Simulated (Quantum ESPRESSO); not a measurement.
# Dielectric function and optical constants of RbCl, part 3 of 3

Aim: the dielectric function of RbCl, and the optical constants that follow from it. The cell comes from an older database entry, whose edges can differ from later determinations, mostly by under a per cent.

Quantum ESPRESSO 7.5; DFT, PBE, plane waves with norm-conserving potentials (PseudoDojo), scalar-relativistic, independent-particle optical response without local fields and without the non-local commutator.

So far. Step 2 (Ground state): There is a gap, 5.05 eV on this mesh (points off the mesh can give less), so no carriers' term is needed.

The database entry behind the starting cell differs from later determinations by our own check (about 0.5 % short), so it need not match the best structure at ambient conditions.

### 5. Dielectric function

With the density converged, the vertical transitions are summed over the zone.

This step: DFT, PBE, plane waves with norm-conserving potentials (PseudoDojo), scalar-relativistic, independent-particle optical response without local fields and without the non-local commutator (Quantum ESPRESSO 7.5).

The input, epsilon.in:

```
&inputpp
  prefix = 'x'
  outdir = './tmp'
  calculation = 'eps'
/
&energy_grid
  smeartype = 'gauss'
  intersmear = 0.3
  wmin = 0.0
  wmax = 22
  nw = 500
/
```

The run is started by

```console
> mpirun -n 4 epsilon.x -nk 4 -in epsilon.in
```

What it wrote:

```text
[banner, memory and clock lines left out]

     Broadcasting variables...

     IMPORTANT: XC functional enforced from input :
     Exchange-correlation= PBE
                           (   1   4   3   4   0   0   0)
     Any further DFT definition will be discarded

     G-vector sticks info

     Fermi energy [eV] is:  1.15463
     The system is a dielectric...
     metallic system: redefining wmin =     0.000000

     Performing eps calculation...

     xx,yy,zz plasmon frequences [eV] are:    16.237181037   16.237181037   16.237181037
```

The job ended after 3.7 s (4 MPI ranks of Intel Xeon Platinum 8259CL at 2.50GHz (Skylake/Cascade Lake), shared host; peak memory 0.06 GiB).

Read-outs, printed or worked out from the files:

| Quantity | Value |
| --- | --- |
| electronic dielectric constant ε∞, mean over x, y and z (by symmetry where fewer were run) | 2.846 |
| main peak of Im epsilon, first axis | 10.000 eV |

Some rows of epsi_x.dat:

```text
# energy grid [eV]     epsi_x  epsi_y  epsi_z
#
    0.176352705    0.001030089    0.001030089    0.001030089
    1.234468938    0.007561912    0.007561912    0.007561912
    2.292585170    0.015974771    0.015974771    0.015974771
    3.350701403    0.029881441    0.029881441    0.029881441
    4.408817635    0.065717763    0.065717763    0.065717763
    5.466933868    0.595857196    0.595857196    0.595857196
    6.525050100    1.446329615    1.446329615    1.446329615
    7.583166333    2.977422052    2.977422052    2.977422052
    8.641282565    1.810421158    1.810421158    1.810421158
    9.699398798    3.716378185    3.716378185    3.716378185
   10.757515030    3.121256810    3.121256810    3.121256810
   11.815631263    1.135666829    1.135666829    1.135666829
   12.873747495    1.182225682    1.182225682    1.182225682
   13.931863727    1.276583780    1.276583780    1.276583780
   14.989979960    2.845039545    2.845039545    2.845039545
   16.048096192    2.345831214    2.345831214    2.345831214
   17.106212425    1.546189934    1.546189934    1.546189934
   18.164328657    2.303118681    2.303118681    2.303118681
   19.222444890    1.446749311    1.446749311    1.446749311
   20.280561122    1.289454355    1.289454355    1.289454355
   21.338677355    0.971009785    0.971009785    0.971009785
```

The Im ε, any direction has structure finer than the step of the table below, so its rows give means over 2 eV, whole bins alone (the curve runs from 0 to 22 eV). Peaks (eV: height): 7.9: 3.61, 10.0: 4.36, 15.5: 3.68, 17.8: 2.73.

Values under the direct gap are tails of Lorentzian lines. The Im ε, any direction by photon energy; means over each step:

| photon energy (eV) | Im ε, any direction |
| --- | --- |
| 2 | 0.0139 |
| 4 | 0.0589 |
| 6 | 0.988 |
| 8 | 2.54 |
| 10 | 3.21 |
| 12 | 1.34 |
| 14 | 1.46 |
| 16 | 2.52 |
| 18 | 2.05 |
| 20 | 1.33 |

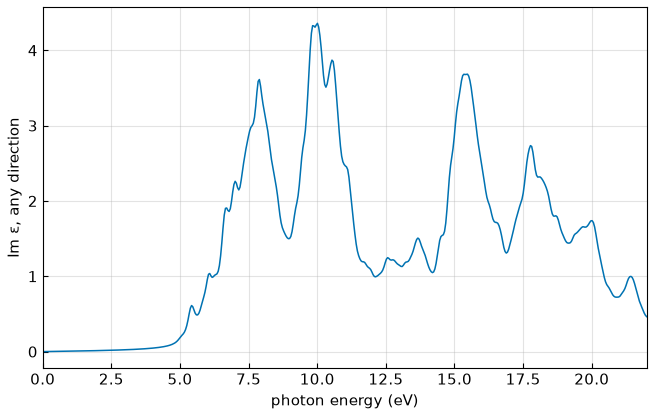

Im ε, any direction against photon energy.

Re ε, any direction against photon energy:

| photon energy (eV) | Re ε, any direction |
| --- | --- |
| 0 | 2.85 |
| 2 | 2.93 |
| 4 | 3.27 |
| 6 | 4.27 |
| 8 | 2.44 |
| 10 | 2.00 |
| 12 | 0.851 |
| 14 | 1.59 |
| 16 | -0.0825 |
| 18 | 0.131 |
| 20 | -0.367 |
| 22 | -0.205 |

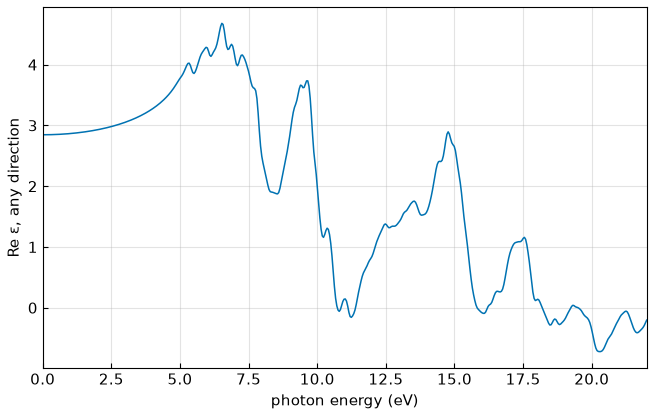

Re ε, any direction against photon energy.

The reflectivity at normal incidence, any direction has structure finer than the step of the table below, so its rows give means over 1 eV, whole bins alone (the curve runs from 0 to 22 eV). Peaks (eV: height): 7.8: 18.4, 10.7: 25.1, 15.8: 23.7, 18.5: 23.7, 20.5: 36.0, 21.9: 34.9.

The reflectivity at normal incidence, any direction by photon energy; means over each step:

| photon energy (eV) | reflectivity at normal incidence, any direction (%) |
| --- | --- |
| 1 | 6.63 |
| 2 | 6.90 |
| 3 | 7.41 |
| 4 | 8.34 |
| 5 | 10.3 |
| 6 | 12.4 |
| 7 | 15.2 |
| 8 | 16.0 |
| 9 | 11.0 |
| 10 | 20.4 |
| 11 | 21.7 |
| 12 | 6.64 |
| 13 | 5.57 |
| 14 | 6.52 |
| 15 | 15.1 |
| 16 | 21.3 |
| 17 | 11.3 |
| 18 | 19.6 |
| 19 | 20.7 |
| 20 | 26.5 |
| 21 | 26.1 |

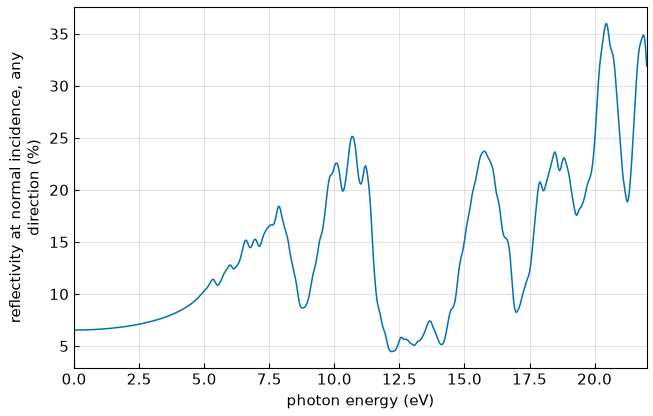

Reflectivity at normal incidence, any direction, plotted against photon energy.

Table of refractive index n and extinction k by photon energy:

| photon energy (eV) | n | k |
| --- | --- | --- |
| 0 | 1.69 | 0 |
| 1 | 1.69 | 0.00178 |
| 2 | 1.71 | 0.00389 |
| 3 | 1.75 | 0.00693 |
| 4 | 1.81 | 0.0128 |
| 5 | 1.94 | 0.0476 |
| 6 | 2.08 | 0.232 |
| 7 | 2.10 | 0.536 |
| 8 | 1.81 | 0.922 |
| 9 | 1.74 | 0.433 |
| 10 | 1.84 | 1.18 |
| 11 | 1.15 | 1.08 |
| 12 | 1.05 | 0.500 |
| 13 | 1.27 | 0.449 |
| 14 | 1.34 | 0.446 |
| 15 | 1.81 | 0.797 |
| 16 | 1.09 | 1.13 |
| 17 | 1.12 | 0.624 |
| 18 | 1.11 | 1.05 |
| 19 | 0.811 | 0.928 |
| 20 | 0.839 | 1.04 |
| 21 | 0.535 | 0.681 |
| 22 | 0.389 | 0.597 |

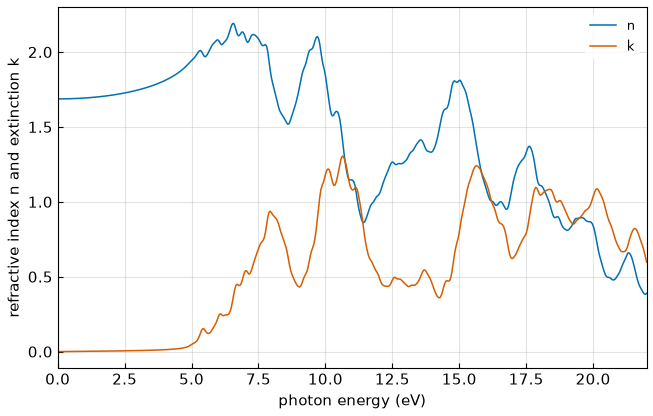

Refractive index n and extinction k, plotted against photon energy.

The loss function −Im 1/ε at q → 0, any direction has structure finer than the step of the table below, so its rows give means over 2 eV, whole bins alone (the curve runs from 0 to 22 eV). Peaks (eV: height): 11.5: 0.753, 16.8: 0.672, 21.0: 1.30.

Values under the direct gap are tails of Lorentzian lines. Table of loss function −Im 1/ε at q → 0, any direction by energy loss; means over each step:

| energy loss (eV) | loss function −Im 1/ε at q → 0, any direction |
| --- | --- |
| 2 | 0.00159 |
| 4 | 0.00505 |
| 6 | 0.0493 |
| 8 | 0.177 |
| 10 | 0.209 |
| 12 | 0.501 |
| 14 | 0.250 |
| 16 | 0.414 |
| 18 | 0.453 |
| 20 | 0.723 |

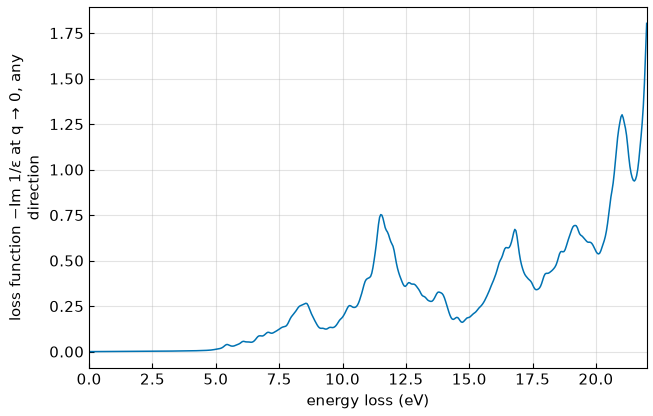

Loss function −Im 1/ε at q → 0, any direction against energy loss.

Optical constants at common wavelengths, from n + ik = √ε:

| wavelength (nm) | n | k | R (%) | 1/α |
| --- | --- | --- | --- | --- |
| 1064 | 1.70 | 0.002 | 6.7 | 40 µm |
| 800 | 1.70 | 0.003 | 6.7 | 22 µm |
| 633 | 1.71 | 0.004 | 6.9 | 13 µm |
| 405 | 1.75 | 0.007 | 7.4 | 4.5 µm |
| 365 | 1.77 | 0.009 | 7.7 | 3.3 µm |
| 308 | 1.81 | 0.013 | 8.3 | 1.9 µm |
| 193 | 2.14 | 0.262 | 13.8 | 59 nm |

Below the direct gap, k and the depth come from the tails of the Lorentzian lines, not from transitions.

Rows near the edge hang on the gap, which this functional as a rule makes too small, and phonon-assisted absorption is left out.

### 6. Results

```yaml
electronic_dielectric_constant_eps_infinity_mean_over_x_y_and_z_by_symmetry_where_fewer_were_run_independent_particles: 2.85
main_peak_of_im_epsilon_first_axis: 10.00 eV
```

At this level (PBE, independent particles) RbCl has ε∞ = 2.85 and n = 1.69 at 1550 nm, and Im ε peaks at 10.0 eV. Distinct maxima of Im ε, read by a parabola through the highest points, lie at 7.88 eV (3.6), 10.00 eV (4.4), 10.55 eV (3.9) and 15.46 eV (3.7). Excitons and phonon-assisted transitions are missing, and so are local fields; PBE gaps are as a rule too small, which pulls the onset down and ε∞ up. epsilon.x leaves out the commutator of the non-local potential, so its intensities are off, as a rule too high. The sum runs over mesh points, so small or evenly spaced maxima can still be ripples of the mesh.

[Machine, clock, banner and «Message from routine» lines are left out of the logs.]

[Logs are printed without paths, hosts, clocks, repeated set-up lines and the standing remarks that a program may print on its own settings, such as how far it seeks lower states.]

[Hosts, paths, dates, database ids (printed as entryN), source tags and the programs' standing remarks are cut or masked in the printed files.]
